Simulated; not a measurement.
# Y2AlSi2: from the listed structure to its properties, part 2 of 2

Aim: for Y2AlSi2, find the equilibrium cell, compute bands, density of states and charges and compare with the cell as listed.

DFT PBEsol, scalar-relativistic, plane waves, PAW.

## 4. Electronic structure at the relaxed geometry

The input, input.yaml:

```yaml
crystal:
  lattice:
    - [-2.0236853767, 2.8322406531, 4.3282485653]
    - [2.0236853767, -2.8322406531, 4.3282485653]
    - [2.0236853767, 2.8322406531, -4.3282485653]
  atoms:
    - { symbol: "Y", position: [0.2898715461, 0.7898715461, 0.5] }
    - { symbol: "Y", position: [0.7101284539, 0.2101284539, 0.5] }
    - { symbol: Al, position: [0.0, 0.0, 0.0] }
    - { symbol: Si, position: [0.7112310491, 0.5, 0.2112310491] }
    - { symbol: Si, position: [0.2887689509, 0.5, 0.7887689509] }
basis:
  ecutwfc: 420
kpoints:
  mp_grid: { grid: [10, 10, 10] }
  band_path:
    path:
      - [[0.0, 0.0, 0.0], [0.5, 0.5, -0.5], [0.30465144, 0.69534856, -0.30465144]]
      - [[-0.30465144, 0.30465144, 0.30465144], [0.0, 0.0, 0.0], [0.35704735, -0.35704735, 0.35704735]]
      - [[0.64295265, 0.35704735, -0.35704735], [0.5, 0.5, -0.5]]
      - [[0.0, 0.0, 0.0], [0.0, 0.5, 0.0], [0.25, 0.25, 0.25], [0.5, 0.0, 0.0], [0.0, 0.0, 0.0], [0.0, 0.0, 0.5], [0.25, 0.25, 0.25]]
    npoints: 14
hamiltonian:
  xc: pbesol
scf:
  occupations: { method: gaussian, width: 0.1 }
  n_extra_bands: 12
output:
  forces: true
  stress: true
  eigenvalues: true
  populations: true
  dos: { projected: true, de: 0.02, nscf_kmesh: { grid: [15, 15, 15] } }
  bader: true
  write_density: true
  write_potential: true
  elf: true
  volumetric_format: npy
```

Started as:

```
$ dft run input.yaml --threads 1 --pin off --max-ram 2560MiB --backend cpu --events-out ev --progress --plain --runs-dir out
```

Output:

```text
Warning: RAYON_NUM_THREADS=1 ignored (pool sized by the plan → 1); use --threads N
scf.n_extra_bands = 12 over 17 filled bands (N_el = 33.0): the run solves 29 bands
Engine: dft, aarch64-unknown-linux-gnu
Pseudopotentials: kind: paw
Pseudopotential: Y, paw, valence charge 11, recommended cutoff 420 eV (normal), Y.paw
Pseudopotential: Al, paw, valence charge 3, recommended cutoff 420 eV (normal), Al.paw
Pseudopotential: Si, paw, valence charge 4, recommended cutoff 420 eV (normal), Si.paw
Functional definition: PBEsol
  exchange = pbesol_x
  correlation = pbesol_c
Crystal: 5 atoms, lattice volume = 99.231 Å³
Basis set: ecut = 420 eV, 1945 PW (Γ), exchange–correlation on 80×80×80 points (8 copies of the dense FFT grid, shifted against one another)
Bands: 29, of which v1, the nominal top of the filled ones, is band 17 counted from 1 (16 counted from 0)
Symmetry: 8 space group operations
Space group: Immm (ITA 71), of the structure as read, at distance tolerance 4.6e-5 Å
k-points: 171 of 1000
Non-local potential: Y, projectors of the file, l = 0: 3, l = 1: 2, l = 2: 2, l = 3: 1
Non-local potential: Al, projectors of the file, l = 0: 2, l = 1: 2, l = 2: 1
Non-local potential: Si, projectors of the file, l = 0: 2, l = 1: 2, l = 2: 2
PAW form: soft (Blöchl's): semilocal exchange-correlation on the pseudo side does not see the compensation charge
PAW frozen core: Y, regenerated for the run's functional, and the local potential with it (the file was generated under x = pbe(κ = 0.804, μ = 0.2195149727645171), c = pbe(β = 0.06672455060314922))
PAW frozen core: Al, regenerated for the run's functional, and the local potential with it (the file was generated under x = pbe(κ = 0.804, μ = 0.2195149727645171), c = pbe(β = 0.06672455060314922))
PAW frozen core: Si, regenerated for the run's functional, and the local potential with it (the file was generated under x = pbe(κ = 0.804, μ = 0.2195149727645171), c = pbe(β = 0.06672455060314922))
PAW one-centre angular grid: Y, 590 points (default); XC on 64 Gauss nodes
PAW one-centre angular grid: Al, 110 points (default); XC on 64 Gauss nodes
PAW one-centre angular grid: Si, 110 points (default); XC on 64 Gauss nodes
Initial density: superposition of atomic densities (neutral atoms: chi_scale 0, normalization atom), corrected by the library's trained network
Initial wavefunctions: pseudopotential atomic-orbital guess
Functional: x = pbesol(κ = 0.804, μ = 0.12345679012345678), c = pbesol(β = 0.046)
SCF iter   1: F=—  HF=-9361.692257 eV  |F-HF|=—  |Δ(HF+E_count)|=         —  Δρ=2.78e-3  dr2=1.41e-2  ethr=1.77e-3  ⟨swp⟩=5.7  Hψ=24168  notcnv=0  defer=107
preconditioner: auto → Kerker (q_TF=auto, 2.271 Å⁻¹)  [metal: Δε(μ)=0.009 eV  Ē_g=7.720 eV  σ=0.100 eV  W_gap=0.05  n_scr=16 (ndim 8)  ℏωp=15.4 eV  f_vac=0.000  D(μ)=2.38/eV (n_scr^D=14)]
SCF iter   2: F=—  HF=-9361.689461 eV  |F-HF|=—  |Δ(HF+E_count)|=   2.80e-3  Δρ=1.59e-3  dr2=4.37e-3  ethr=4.28e-5  ⟨swp⟩=1.0  Hψ=6327  notcnv=0  defer=159
SCF iter   3: F=—  HF=-9361.688722 eV  |F-HF|=—  |Δ(HF+E_count)|=   7.40e-4  Δρ=2.70e-4  dr2=1.31e-4  ethr=1.33e-5  ⟨swp⟩=2.0  Hψ=4904  notcnv=0  defer=159
SCF iter   4: F=—  HF=-9361.688692 eV  |F-HF|=—  |Δ(HF+E_count)|=   3.03e-5  Δρ=8.00e-5  dr2=9.57e-6  ethr=3.98e-7  ⟨swp⟩=2.4  Hψ=5331  notcnv=0  defer=159
SCF iter   5: F=—  HF=-9361.688695 eV  |F-HF|=—  |Δ(HF+E_count)|=   3.80e-6  Δρ=1.40e-5  dr2=3.46e-7  ethr=2.90e-8  ⟨swp⟩=2.4  Hψ=5928  notcnv=0  defer=159
SCF iter   6: F=-9361.688695 eV  HF=-9361.688695 eV  |F-HF|=4.40e-9  |Δ(HF+E_count)|=   7.54e-8  Δρ=2.30e-6  dr2=9.34e-9  ethr=3.03e-10  ⟨swp⟩=11.9  Hψ=31683  notcnv=0
SCF 1 converged in 6 iterations: F = -9361.688695 eV  dr2 = 9.34e-9
NSCF: frozen V_eff on 158 k-points
NSCF: frozen V_eff on 512 k-points
SCF converged after 6 iterations
Free energy (F): -9361.688695 eV
Harris-Foulkes:  -9361.688695 eV  (|F-HF|=4.40e-9)
Internal energy: -9361.676763 eV  (E = F + TS)
E sigma→0 (E₀):  -9361.682729 eV
Entropy (-TS):   -0.011932 eV (-2.386 meV/atom)
Fermi energy:    10.216481 eV
--- Per-component energies (eV) ---
  E_band       = -154.363398
  E_kinetic    = 720.125807
  E_local      = -1223.222239  (includes V_loc(G=0)·N_el)
  E_nonlocal   = 164.648154
  E_hartree    = 413.373103
  E_xc         = -496.511575
  E_vxc        = -524.917768  (∫ρ·V_xc dr)
  E_paw        = -6999.511448  (= ΣΔE_a)
  E_vpaw       = -117.744280  (= ΣTr[D̂ρ^β])
  E_aug_tail   = 0.000015  (compensation charges beyond the density's cutoff)
  E_ewald      = -1940.958386
  E_core_change = 0.379806  (= ΣΔE_core)
  E_smearing   = -0.011932  (= −TS)
  E_closure    = 0.000000  (closes the sum)
  Σ components = -9361.688695   (vs F -9361.688695, Δ=0.00e0)
--- Forces (eV/Å), atoms counted from 1 ---
  atom   1  Y     -0.00000000     0.00000000     0.00044672
  atom   2  Y      0.00000000    -0.00000000    -0.00044672
  atom   3  Al     0.00000000     0.00000000    -0.00000000
  atom   4  Si    -0.00000000    -0.00100044     0.00000000
  atom   5  Si     0.00000000     0.00100044     0.00000000
  max |Σ_I F_I| component: 7.89e-31 eV/Å
--- Stress (GPa, compression-positive) ---
       -0.007681       0.000000       0.000000
        0.000000      -0.008757      -0.000000
        0.000000      -0.000000       0.002807
  P = ⅓ Tr σ = -0.0045 GPa (-0.045 kbar)
--- Band table (eV; the first three rows and the last of 171) ---
  k-point 0: bands = ["-31.5507", "-31.4870", "-11.8316", "-11.7171", "-11.6397", "-11.6164", "-11.4834", "-11.4220", "-0.1166", "3.7409", "5.2155", "7.4874", "7.8681", "8.7656", "9.1522", "9.6453", "9.8327", "11.5356", "13.4392", "13.4935", "13.6215", "13.8255", "14.5528", "14.7555", "15.0895", "15.3550", "15.3695", "15.5874", "15.9300"]
  k-point 1: bands = ["-31.5476", "-31.4890", "-11.8140", "-11.7213", "-11.6482", "-11.6030", "-11.5092", "-11.4366", "0.0168", "3.5244", "5.4675", "7.2683", "7.9082", "8.7478", "9.2994", "9.4015", "9.7839", "11.8111", "12.7639", "13.2656", "13.3238", "14.1314", "14.4832", "15.0131", "15.2612", "15.3617", "15.4765", "16.1599", "16.2075"]
  k-point 2: bands = ["-31.5397", "-31.4943", "-11.7864", "-11.7333", "-11.6458", "-11.5958", "-11.5731", "-11.4528", "0.3972", "3.1456", "5.7330", "7.1268", "8.0049", "8.4133", "8.6935", "9.6077", "9.7863", "12.0712", "12.6864", "12.8716", "13.4963", "13.9968", "14.2159", "14.6198", "15.4046", "15.4988", "16.0651", "16.3322", "16.4469"]
  k-point 170: bands = ["-31.5397", "-31.4975", "-11.8612", "-11.8189", "-11.6632", "-11.5509", "-11.4626", "-11.4029", "0.8135", "4.2872", "4.2915", "5.3654", "8.4393", "8.8995", "9.1744", "11.1874", "11.2901", "11.3422", "11.8041", "12.0688", "12.2292", "12.9285", "13.2789", "14.4482", "14.5490", "15.5111", "16.0373", "16.5146", "16.6227"]
--- Löwdin populations: 5 sites ---
  site symbol       q [e]
     0      Y     10.6699
     1      Y     10.6699
     2     Al      3.0853
     3     Si      4.1952
     4     Si      4.1952
  spilling = 0.005592 (of n_electrons = 33.000000)
--- Bader charges: 5 sites ---
  site symbol  charge [e]  shift [e]
     0      Y      1.3602     0.0000
     1      Y      1.3601     0.0000
     2     Al      0.6950     0.0036
     3     Si     -1.7076     0.0018
     4     Si     -1.7076     0.0018
  estimated error of the sums over rays = 7.5e-4 e
```

It took 2.3 min on 1 thread of Arm Neoverse V1, shared host; peak memory 1 GiB.

Per atom:

```csv
atom,Löwdin electrons,Bader charge (e),Bader volume (Å³)
Y1,10.67,+1.36,16.8
Y2,10.67,+1.36,16.8
Al3,3.09,+0.69,15.1
Si4,4.20,-1.71,25.3
Si5,4.20,-1.71,25.3
```

The Löwdin counts miss 0.18 of the 33 electrons, which the atomic orbitals do not span, so they are no charges.

From bands.tsv, the levels nearest the Fermi level at the path's corners, in eV from the Fermi level:

| point | band 14 | band 15 | band 16 | band 17 | band 18 | band 19 | band 20 | band 21 |
| --- | --- | --- | --- | --- | --- | --- | --- | --- |
| Γ | -1.45 | -1.06 | -0.57 | -0.38 | 1.32 | 3.22 | 3.28 | 3.40 |
| X | -1.32 | -1.04 | 0.97 | 1.07 | 1.13 | 1.59 | 1.85 | 2.01 |
| F2 | -2.53 | -1.18 | -0.81 | -0.80 | 1.83 | 2.42 | 2.68 | 2.91 |
| Σ0 | -2.53 | -1.18 | -0.81 | -0.80 | 1.83 | 2.42 | 2.68 | 2.91 |
| Γ | -1.45 | -1.06 | -0.57 | -0.38 | 1.32 | 3.22 | 3.28 | 3.40 |
| Y0 | -1.39 | -0.88 | -0.83 | 1.07 | 1.35 | 1.94 | 2.06 | 2.49 |
| U0 | -1.39 | -0.88 | -0.83 | 1.07 | 1.35 | 1.94 | 2.06 | 2.49 |
| X | -1.32 | -1.04 | 0.97 | 1.07 | 1.13 | 1.59 | 1.85 | 2.01 |
| Γ | -1.45 | -1.06 | -0.57 | -0.38 | 1.32 | 3.22 | 3.28 | 3.40 |
| R | -2.33 | -1.55 | -1.17 | -0.94 | 1.97 | 2.94 | 3.25 | 3.57 |
| W | -1.29 | -0.94 | -0.63 | -0.61 | 0.82 | 1.66 | 2.35 | 3.80 |
| S | -1.59 | -1.44 | -0.32 | -0.12 | 0.29 | 1.83 | 2.38 | 2.48 |
| Γ | -1.45 | -1.06 | -0.57 | -0.38 | 1.32 | 3.22 | 3.28 | 3.40 |
| T | -1.94 | -0.86 | -0.79 | -0.54 | 1.65 | 1.80 | 2.58 | 3.41 |
| W | -1.29 | -0.94 | -0.63 | -0.61 | 0.82 | 1.66 | 2.35 | 3.80 |

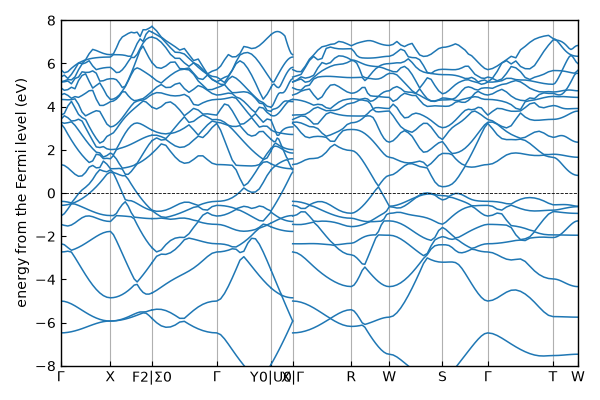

Bands along the path. Deeper bands lie below the window drawn.

Counts of states by energy window (eV from the Fermi level), total and by projection:

| from | to | total | Y 5s | Y 4d | Al 3s | Al 3p | Si 3s | Si 3p |
| --- | --- | --- | --- | --- | --- | --- | --- | --- |
| -8 | -7 | 0.80 | 0.02 | 0.12 | 0.06 | 0.10 | 0.30 | 0.17 |
| -7 | -6 | 0.79 | 0.02 | 0.15 | 0.08 | 0.08 | 0.27 | 0.19 |
| -6 | -5 | 1.06 | 0.02 | 0.18 | 0.22 | 0.06 | 0.20 | 0.35 |
| -5 | -4 | 0.99 | 0.07 | 0.15 | 0.10 | 0.14 | 0.08 | 0.42 |
| -4 | -3 | 2.01 | 0.14 | 0.35 | 0.06 | 0.34 | 0.09 | 0.96 |
| -3 | -2 | 2.68 | 0.11 | 0.57 | 0.04 | 0.37 | 0.09 | 1.43 |
| -2 | -1 | 3.26 | 0.07 | 1.11 | 0.03 | 0.46 | 0.08 | 1.41 |
| -1 | 0 | 3.09 | 0.08 | 1.74 | 0.08 | 0.34 | 0.05 | 0.69 |
| 0 | 1 | 1.31 | 0.03 | 0.83 | 0.03 | 0.09 | 0.05 | 0.21 |
| 1 | 2 | 2.86 | 0.07 | 1.77 | 0.15 | 0.16 | 0.09 | 0.38 |
| 2 | 3 | 3.22 | 0.17 | 1.82 | 0.15 | 0.20 | 0.17 | 0.35 |
| 3 | 4 | 4.16 | 0.22 | 2.44 | 0.15 | 0.26 | 0.29 | 0.39 |
| 4 | 5 | 4.60 | 0.27 | 2.72 | 0.18 | 0.30 | 0.25 | 0.46 |

The solved bands begin to run out at 5.5 eV, so nothing above is shown.

Below -8 eV lie 18 or so more states.

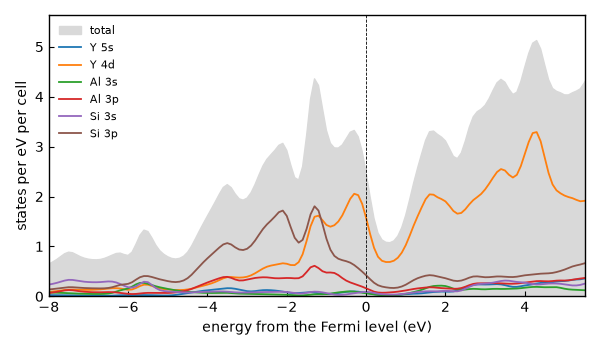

Total and projected density of states, smoothed over about 0.40 eV.

The maps below are laid out on this run's own conventional cell (a, b, c = 4.047, 5.664, 8.656 Å).

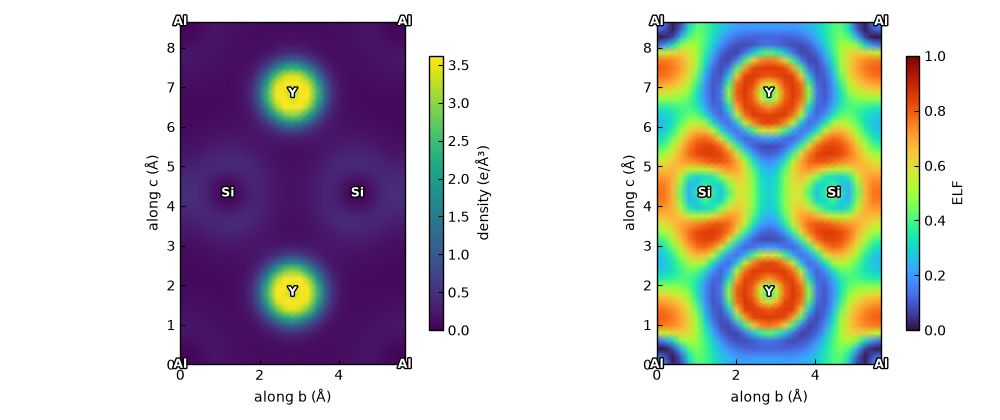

Density (left) and ELF (right) in a lattice plane of the grid's cell (edges 5.66 and 8.66 Å, at 0.000 of the third edge), which holds Y and Al and Si. Only atoms in the plane are labelled. Both are smooth fields of the valence electrons: close to the nuclei they are not physical.

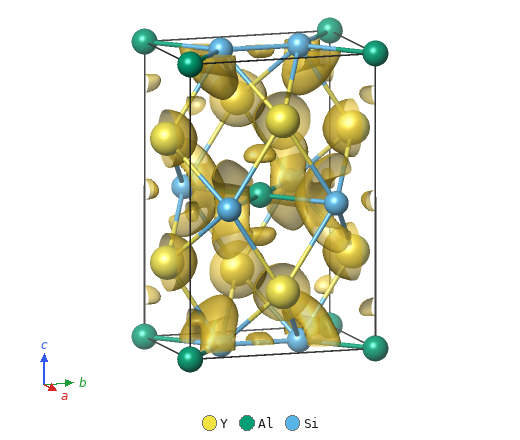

Surface of ELF = 0.74, drawn in one cell.

Maxima of ELF outside the ion cores: 0.85 on the Si–Y line, 1.0 Å from Si; 0.80 on the Si–Al line, 1.0 Å from Si; 0.79 beside Al, off the lines to its neighbours, 1.2 Å from Al.

## 5. Back to the database's cell

The input, input.yaml:

```yaml
crystal:
  lattice:
    - [-2.025, 2.874, 4.3315]
    - [2.025, -2.874, 4.3315]
    - [2.025, 2.874, -4.3315]
  atoms:
    - { symbol: "Y", position: [0.28855, 0.78855, 0.5] }
    - { symbol: "Y", position: [0.71145, 0.21145, 0.5] }
    - { symbol: Al, position: [0.0, 0.0, 0.0] }
    - { symbol: Si, position: [0.7102, 0.5, 0.2102] }
    - { symbol: Si, position: [0.2898, 0.5, 0.7898] }
basis:
  ecutwfc: 420
kpoints:
  mp_grid: { grid: [10, 10, 10] }
hamiltonian:
  xc: pbesol
scf:
  occupations: { method: gaussian, width: 0.1 }
output:
  forces: true
  stress: true
  eigenvalues: true
  populations: true
```

Started as:

```
$ dft run input.yaml --threads 1 --pin off --max-ram 2560MiB --backend cpu --events-out ev --progress --plain --runs-dir out
```

Output (excerpt; [...] marks lines left out):

```text
[...]
SCF converged after 6 iterations
Free energy (F): -9361.678325 eV
[...]
E sigma→0 (E₀):  -9361.672405 eV
Entropy (-TS):   -0.011839 eV (-2.368 meV/atom)
Fermi energy:    10.001739 eV
[...]
--- Forces (eV/Å), atoms counted from 1 ---
  atom   1  Y      0.00000000     0.00000000     0.04077389
  atom   2  Y      0.00000000     0.00000000    -0.04077389
  atom   3  Al     0.00000000     0.00000000     0.00000000
  atom   4  Si     0.00000000    -0.02535777     0.00000000
  atom   5  Si     0.00000000     0.02535777     0.00000000
[...]
--- Stress (GPa, compression-positive) ---
       -1.032444       0.000000       0.000000
        0.000000      -2.092451       0.000000
        0.000000       0.000000      -0.959974
  P = ⅓ Tr σ = -1.3616 GPa (-13.616 kbar)
--- Band table (eV; the first three rows and the last of 171) ---
  k-point 0: bands = ["-31.8019", "-31.7446", "-12.0629", "-11.9573", "-11.8784", "-11.8637", "-11.7374", "-11.6788", "-0.2128", "3.5207", "5.0607", "7.3968", "7.7277", "8.6266", "8.9806", "9.4862", "9.5530", "11.4221", "13.0091", "13.3167", "13.3921", "13.5657"]
[...]
--- Löwdin populations: 5 sites ---
  site symbol       q [e]
     0      Y     10.6553
     1      Y     10.6553
     2     Al      3.0928
     3     Si      4.2066
     4     Si      4.2066
  spilling = 0.005561 (of n_electrons = 33.000000)
```

Run time: 28 s. Hardware: 1 thread of Arm Neoverse V1, shared host; peak memory 0.56 GiB.

By site:

```csv
atom,Löwdin electrons
Y1,10.66
Y2,10.66
Al3,3.09
Si4,4.21
Si5,4.21
```

The Löwdin counts miss 0.18 of the 33 electrons, which the atomic orbitals do not span, so they are no charges.

## 6. The listed cell with its atoms relaxed

input.yaml: that of step 5 with these lines changed.

```diff
@@ -23,2 +23,5 @@
   eigenvalues: true
-  populations: true
+relax:
+  adjacent_minimum: "off"
+  f_tol: 0.01
+  max_steps: 40
```

Started as:

```
$ dft run input.yaml --threads 1 --pin off --max-ram 2560MiB --backend cpu --events-out ev --progress --plain --runs-dir out
```

Output (excerpt; [...] marks lines left out):

```text
[...]
relax step   5: F+E_penalty+E_count = -9361.67850341 eV  Δ(F+E_penalty+E_count) = -1.787e-4 eV  max|allowed force component| = 2.707e-3 eV/Å  Δτ_max = 0.0039 Å  (5 SCF iters, accepted)
SCF converged after 5 iterations
Free energy (F): -9361.678503 eV
[...]
E sigma→0 (E₀):  -9361.672574 eV
Entropy (-TS):   -0.011859 eV (-2.372 meV/atom)
Fermi energy:    10.002747 eV
[...]
--- Forces (eV/Å), atoms counted from 1 ---
  atom   1  Y      0.00000000     0.00000000    -0.00003639
  atom   2  Y      0.00000000     0.00000000     0.00003639
  atom   3  Al     0.00000000     0.00000000    -0.00000000
  atom   4  Si     0.00000000    -0.00270735     0.00000000
  atom   5  Si     0.00000000     0.00270735     0.00000000
[...]
--- Stress (GPa, compression-positive) ---
       -0.990141       0.000000       0.000000
        0.000000      -2.128583       0.000000
        0.000000       0.000000      -0.956661
  P = ⅓ Tr σ = -1.3585 GPa (-13.585 kbar)
--- Band table (eV; the first three rows and the last of 171) ---
  k-point 0: bands = ["-31.8010", "-31.7437", "-12.0612", "-11.9581", "-11.8772", "-11.8608", "-11.7373", "-11.6794", "-0.2136", "3.5227", "5.0552", "7.3958", "7.7233", "8.6253", "8.9887", "9.4846", "9.5529", "11.4188", "13.0140", "13.3092", "13.3927", "13.5619"]
[...]
--- Relaxed structure (5 steps of the walk, 3 accepted, 0 SCFs on fresh bases) ---
  F+E_penalty+E_count = -9361.67850341 eV   max|allowed force component| = 2.707e-3 eV/Å
  atoms:
    - { symbol: Y, position: [0.28899476682827174, 0.7889947668282717, 0.49999999999999994] }
    - { symbol: Y, position: [0.7110052331717283, 0.2110052331717282, 0.5000000000000001] }
    - { symbol: Al, position: [7.544900295654172e-21, 0.0, 7.544900295654172e-21] }
    - { symbol: Si, position: [0.7100663534493581, 0.5000000000000001, 0.2100663534493579] }
    - { symbol: Si, position: [0.28993364655064213, 0.5, 0.7899336465506421] }
```

Wall time 1.8 min (1 thread of Arm Neoverse V1, shared host); peak memory 0.58 GiB.

## 7. What came out

This closing draws on all 2 parts. Changes of volume or cell count from the first structure of part 1.

```
                                                               quantity                                                                      value
                                            relaxed cell (conventional)  a = 4.047 Å, b = 5.664 Å, c = 8.656 Å, α = 90.00°, β = 90.00°, γ = 90.00°
                                                   space group (0.01 Å)                                                              Immm (No. 71)
                                                                 volume                                                              19.85 Å³/atom
formation energy (elements from runs with the same settings, not shown)                                                              -0.80 eV/atom
                                                                    gap                                                               none (metal)
                                              states at the Fermi level                                                       2.66 per eV per cell
                                                          Bader charges                                              Y +1.36, Al +0.69, Si -1.71 e
                                                            listed cell            2.1 meV/atom above the relaxed cell, -1.4 GPa, gap none (metal)
                                             listed cell, atoms relaxed            2.0 meV/atom above the relaxed cell, -1.4 GPa, gap none (metal)
```

**Reading.** Relaxation lowered the volume by 1.6 %. The start is a reported cell, which holds thermal expansion that this zero-temperature run lacks. There is no gap at this level. Of the projected weight within 0.25 eV of the Fermi level, the largest part is Y 4d (66 %) and Si 3p (18 %). Charge transfer between the atoms is strong (Bader charges up to 1.7 e). The listed cell costs 2.0 meV/atom and carries a pressure of -1.4 GPa at this level.
